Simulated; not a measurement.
# Heat capacity of Mg from its phonons

Magnesium (Mg) in the hexagonal space group P6₃/mmc; a = 3.186 Å and c = 5.140 Å. The phonons behind the curve were computed with r²SCAN from force constants that density-functional perturbation theory gave on 3 × 3 × 2 wavevectors (a plane-wave cutoff of 500 eV and 18 × 18 × 10 k-points), at the computed lattice constants.

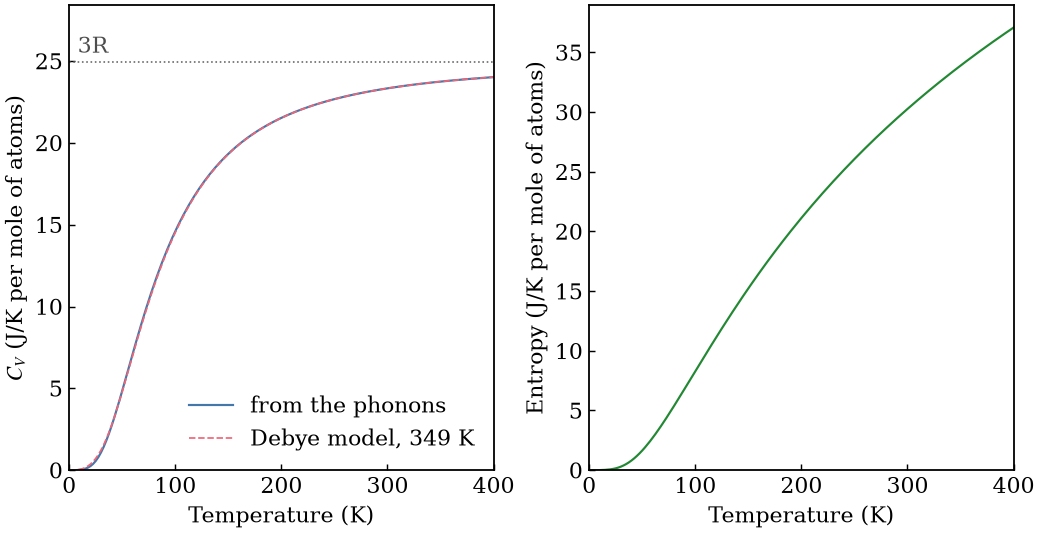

At 300 K the heat capacity is 23.3 J/K per mole of atoms, 94 % of the classical 3R = 24.9. Half of 3R is reached at 86 K and 90 % at 238 K. The highest phonon frequency is 265 cm⁻¹, which corresponds to 382 K: far below that temperature the stiffest modes are hardly excited. The dashed line is a Debye model with 349 K, taken from the second moment of the spectrum. It departs most near 28 K, where it is 0.2 J/K higher than the sum over the computed modes. The vibrational entropy at 300 K is 30.3 J/K per mole of atoms. The calculation is harmonic and at constant volume, so a measured heat capacity at constant pressure lies somewhat higher at high temperature.

Measured cost: 6.3 min on 8 threads of Intel Xeon at 2.70GHz, shared host (DFPT phonons, r2SCAN, Mg, 2 atoms, k-mesh 18×18×10, cutoff 500 eV, q-mesh 3×3×2).
